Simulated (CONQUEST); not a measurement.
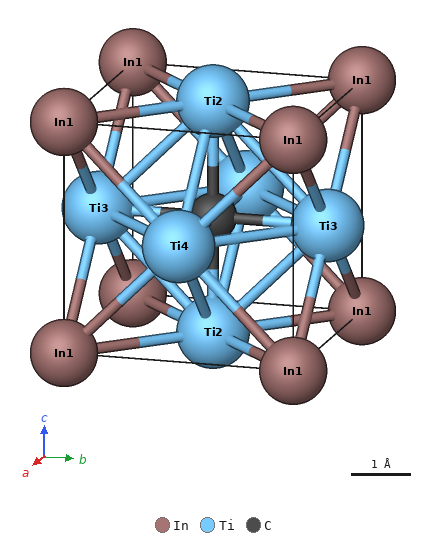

*The input geometry (ball-and-stick view of the cell of the calculation, seen slightly off an axis; atoms are numbered from 1 in the order of the input).*

# Run report: Ti₃InC, density-of-states run

- system: Ti₃InC (Pm-3m, 5 atoms in the cell)
- method: Kohn-Sham DFT of a periodic cell, PBEint, PseudoDojo NC PBEsol, no spin polarisation (CONQUEST 1.3)

The structure derives from a Materials Project entry. It belongs to a series of runs on one base structure; here: volume scaled by 0.92.

## What the program printed
```
Simulation cell dimensions:     7.7847 a0 x     7.7847 a0 x     7.7847 a0

      Atomic coordinates (a0)
         Atom         X         Y         Z  Species
            1    0.0000    0.0000    0.0000        1
            2    3.8923    3.8923    0.0000        2
            3    3.8923    0.0000    3.8923        2
            4    0.0000    3.8923    3.8923        2
            5    3.8923    3.8923    3.8923        3

         Monkhorst-Pack mesh:   4 x   4 x   4 gamma-centred
        This calculation includes non-local pseudopotentials,
         with a maximum core radius of      8.31263461

    Job title: Ti3InC
    Job to be run: static calculation

    Ground state search:
      Support functions represented with PAO basis
      1:1 PAO to SF mapping
      Non-spin-polarised electrons
      Solving for the K matrix using diagonalisation
      Using Fermi-Dirac smearing

    Integration grid size:     40 x   40 x   40

    Integration grid spacing:  0.195 a0 x 0.195 a0 x 0.195 a0

    Number of species:  3
    --------------------------------------------------------
    |   #  mass (au)  Charge (e)  SF Rad (a0)  NSF  Label  |
    --------------------------------------------------------
    |   1    114.820      13.000        8.563   18  In     |
    |   2     47.880      12.000        8.563   19  Ti     |
    |   3     12.010       4.000        6.617   13  C      |
    --------------------------------------------------------
          SCF tolerance:                 0.00000100
          SCF iterations:               100

    LibXC version:  6. 2. 2
    Using the GGA functional PBE for hybrid interfaces
    Using the GGA functional PBE for hybrid interfaces

           radial cut-off to be used is taken to be max PAO cut-off radius for this species:    8.312635

           greatest ang. mom. for making density from PAOs:  2

           radial cut-off to be used is taken to be max PAO cut-off radius for this species:    8.226919

           greatest ang. mom. for making density from PAOs:  2

           radial cut-off to be used is taken to be max PAO cut-off radius for this species:    6.247137

           greatest ang. mom. for making density from PAOs:  2
    Minimum blocs/proc is     1000. Maximum blocs/proc is     1000
    set_atom_dens: In set_atomic_density, electrons :      53.000000000000
 matrix_size & matrix_size_padH =           88          88

    Screened ion int: energy:    -190.186347061874 Ha

    new_SC_potl: Starting.  Tolerance:  0.10000E-05

    PulayMixSC: Starting Pulay mixing, A_up =  0.500 A_dn =  0.500
    PulayMixSC: Spin non-polarised calculation.
          Harris-Foulkes Energy            :      -250.427969704278695 Ha
          GroundState Energy (E-(1/2)TS)   :      -250.428189847329378 Ha
          Free Energy (E-TS)               :      -250.428409990380089 Ha
          DFT Total Energy                 :      -249.883162578970285 Ha
          Total number of electrons        :        52.999999999999005
    PulayMixSC: Pulay iteration     1 residual:              0.50411E-02
          Harris-Foulkes Energy            :      -250.358352454628346 Ha
          GroundState Energy (E-(1/2)TS)   :      -250.358599229990290 Ha
          Free Energy (E-TS)               :      -250.358846005352262 Ha
          DFT Total Energy                 :      -250.006043832430805 Ha
          Total number of electrons        :        53.000048350958409
    PulayMixSC: Pulay iteration     2 residual:              0.43778E-02
          Harris-Foulkes Energy            :      -250.264403101445879 Ha
          GroundState Energy (E-(1/2)TS)   :      -250.264589130460109 Ha
          Free Energy (E-TS)               :      -250.264775159474311 Ha
          DFT Total Energy                 :      -250.263101635817719 Ha
          Total number of electrons        :        53.000054626412066
    PulayMixSC: Pulay iteration     3 residual:              0.50799E-03
          Harris-Foulkes Energy            :      -250.263767181642606 Ha
          GroundState Energy (E-(1/2)TS)   :      -250.263976812626680 Ha
          Free Energy (E-TS)               :      -250.264186443610754 Ha
          DFT Total Energy                 :      -250.263223115370522 Ha
          Total number of electrons        :        53.000066080229558
    PulayMixSC: Pulay iteration     4 residual:              0.31111E-03
          Harris-Foulkes Energy            :      -250.263616831876789 Ha
          GroundState Energy (E-(1/2)TS)   :      -250.263825712298569 Ha
          Free Energy (E-TS)               :      -250.264034592720378 Ha
          DFT Total Energy                 :      -250.263446576937469 Ha
          Total number of electrons        :        53.000074716423676
    PulayMixSC: Pulay iteration     5 residual:              0.10860E-03
          Harris-Foulkes Energy            :      -250.263571671768830 Ha
          GroundState Energy (E-(1/2)TS)   :      -250.263777937949556 Ha
          Free Energy (E-TS)               :      -250.263984204130253 Ha
          DFT Total Energy                 :      -250.263566594896190 Ha
          Total number of electrons        :        53.000076847567684
    PulayMixSC: Pulay iteration     6 residual:              0.21246E-04
          Harris-Foulkes Energy            :      -250.263569321110140 Ha
          GroundState Energy (E-(1/2)TS)   :      -250.263775531657473 Ha
          Free Energy (E-TS)               :      -250.263981742204777 Ha
          DFT Total Energy                 :      -250.263569289663252 Ha
          Total number of electrons        :        53.000078684298153
    PulayMixSC: Pulay iteration     7 residual:              0.32977E-05
          Harris-Foulkes Energy            :      -250.263569208650836 Ha
          GroundState Energy (E-(1/2)TS)   :      -250.263775481806647 Ha
          Free Energy (E-TS)               :      -250.263981754962458 Ha
          DFT Total Energy                 :      -250.263569203703298 Ha
          Total number of electrons        :        53.000077705400614
    PulayMixSC: Pulay iteration     8 residual:              0.10524E-05
          Harris-Foulkes Energy            :      -250.263569957251576 Ha
          GroundState Energy (E-(1/2)TS)   :      -250.263776232798904 Ha
          Free Energy (E-TS)               :      -250.263982508346260 Ha
          DFT Total Energy                 :      -250.263569955760772 Ha
          Total number of electrons        :        53.000077099252223
    PulayMixSC: Pulay iteration     9 residual:              0.44673E-06
    PulayMixSC: Reached SCF tolerance of  0.44673E-06 after      9 iterations
      | Number of electrons      =        53.000077
      |* band energy as 2Tr[K.H] =       -56.632463917549138 Ha
      |  screened ion-ion energy =      -190.186347061874017 Ha
      |  Ha correction           =         1.419807325693391 Ha
      |  XC correction           =        -4.864581429923512 Ha
      | GS Energy as E-(1/2)TS   =      -250.263776232798904 Ha
      | Free Energy as E-TS      =      -250.263982508346260 Ha
      |* Harris-Foulkes energy   =      -250.263569957251576 Ha
      |* DFT total energy        =      -250.263569955760772 Ha
      |  estimated accuracy      =        -0.000000001490804 Ha
    get_E_and_F: Change in energy during last step of electronic optimisation: -0.74860E-06

    BIBLIOGRAPHY: Please consider citing the following references in the conquest.bib file

    CONQUEST:         Bowler2002pt, Miyazaki2004, Nakata2020
    Basis:            Bowler2019
    DM:               Bowler:2006xr
    Pseudopotentials: Hamann2013, Bowler2019
    XC references from LibXC:

    Warnings written to file Conquest_warnings; please check
```

## File coords.dat
```
    7.7846500078     0.0000000000     0.0000000000
    0.0000000000     7.7846500078     0.0000000000
    0.0000000000     0.0000000000     7.7846500078
5
  0.0000000000   0.0000000000   0.0000000000 1 T T T
  0.5000000000   0.5000000000   0.0000000000 2 T T T
  0.5000000000   0.0000000000   0.5000000000 2 T T T
  0.0000000000   0.5000000000   0.5000000000 2 T T T
  0.5000000000   0.5000000000   0.5000000000 3 T T T
```

## File PostProcessCQ.log
```
CONQUEST charge density conversion and STM image simulation

D. R. Bowler (UCL) and A. Nakata (NIMS)

  Creating projected density of states (pDOS); also generating DOS

  Calculating density of states (DOS)
    Reading k-points from eigenvalues file, not setting from input file
    Fermi level:     -0.27323 Ha   (=    -7.435 eV)
  Reading bands between   -0.100E+13Ha and    0.100E+13Ha
  Bands     1 to    88 were written out by CONQUEST
  DOS lower limit set by user:     -0.72320 Ha
  DOS upper limit set by user:      0.07680 Ha
  Sigma set by user:     0.002000 Ha
  Dividing DOS into   301 bins of width     0.002720 Ha
 iDOS_low is    17.000000000000000
  DOS between      -0.731 Ha and Ef integrates to       19.000 electrons
  DOS between      -0.731 Ha and       0.085 Ha integrates to       50.801 electrons

  Calculating projected density of states (DOS)
    Resolving in l
    Producing pDOS for all atoms in cell
  Opening block file: hilbert_make_blk.dat
  Original run on        1 processors
  Results of integrating pDOS between      -0.731 and       0.085 Ha (electrons per atom).
       Atom       Total        l=0        l=1        l=2
          1       2.227      0.482      1.472      0.273
          2       3.843      0.187      0.767      2.888
          3       3.843      0.187      0.767      2.888
          4       3.843      0.187      0.767      2.888
          5       5.244      1.813      3.301      0.131
  Integrated pDOS:      19.000 electrons
```

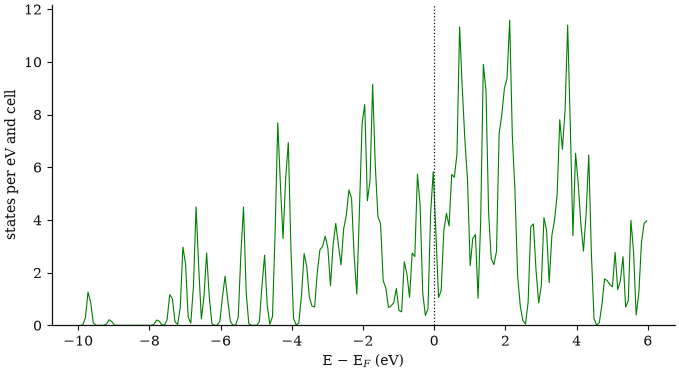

*Density of states from the levels on the mesh of the run, whose fine structure reflects that mesh, with energies from the Fermi level of the run.*

At the top of the window the curve may fall because the computed bands end.

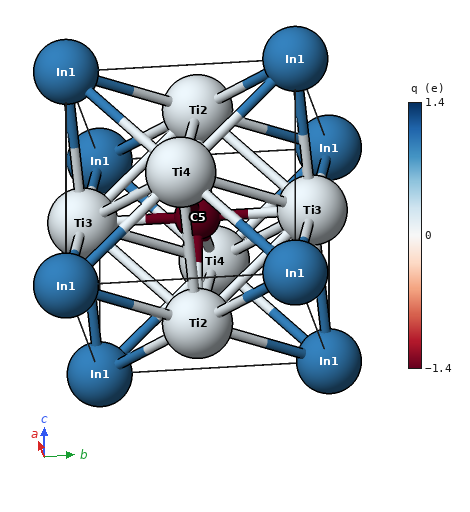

*Mulliken charges, as the colour of each atom (ball-and-stick view of the cell of the calculation, seen at an oblique angle; atoms are numbered from 1 in the order of the input).*

By element: In +0.97, Ti +0.14 and C −1.38 e.

This output came from the following input.

## The input
```
IO.Title Ti3InC
IO.Coordinates coords.dat
IO.FractionalAtomicCoords T
IO.Iprint 2
IO.Iprint_init 1
General.NumberOfSpecies 3
General.PseudopotentialType hamann
General.FunctionalType -60062
General.DifferentFunctional T
AtomMove.TypeOfRun static
AtomMove.FullStress T
Grid.GridCutoff 120
DM.SolutionMethod diagon
Diag.MPMesh T
Diag.GammaCentred T
Diag.MPMeshX 4
Diag.MPMeshY 4
Diag.MPMeshZ 4
Diag.kT 0.00099223
minE.SCTolerance 1e-6
SC.MaxIters 100
IO.AtomChargeOutput T
IO.writeDOS T
IO.write_proj_DOS T
IO.DumpChargeDensity T
IO.DumpESPot T
%block ChemicalSpeciesLabel
1 114.820 In
2 47.880 Ti
3 12.010 C
%endblock
```

Launched with:
```bash
Conquest, then PostProcessCQ with the Process lines added to Conquest_input
```

## Key numbers

| quantity | value |
| --- | --- |
| outcome | converged |
| space group (tolerance 0.01 Å) | Pm-3m (221) |
| electrons treated | 53 |
| free energy | −6810.0299 eV |
| Fermi energy of the self-consistent step | −7.435 eV |
| gap on the k-point mesh | none (metallic) |
| hardware | 1 thread of Intel Xeon (Sapphire Rapids), 16 GiB of memory available, shared host |
| wall time | 88 s |
| peak memory | 0.93 GiB |

## Notes

Further notes kept with the run: read_and_write: Functional in input file differs to pseudopotential but proceeding: -60062 -116133. Points of doubt noted for this run: potential of other functional.
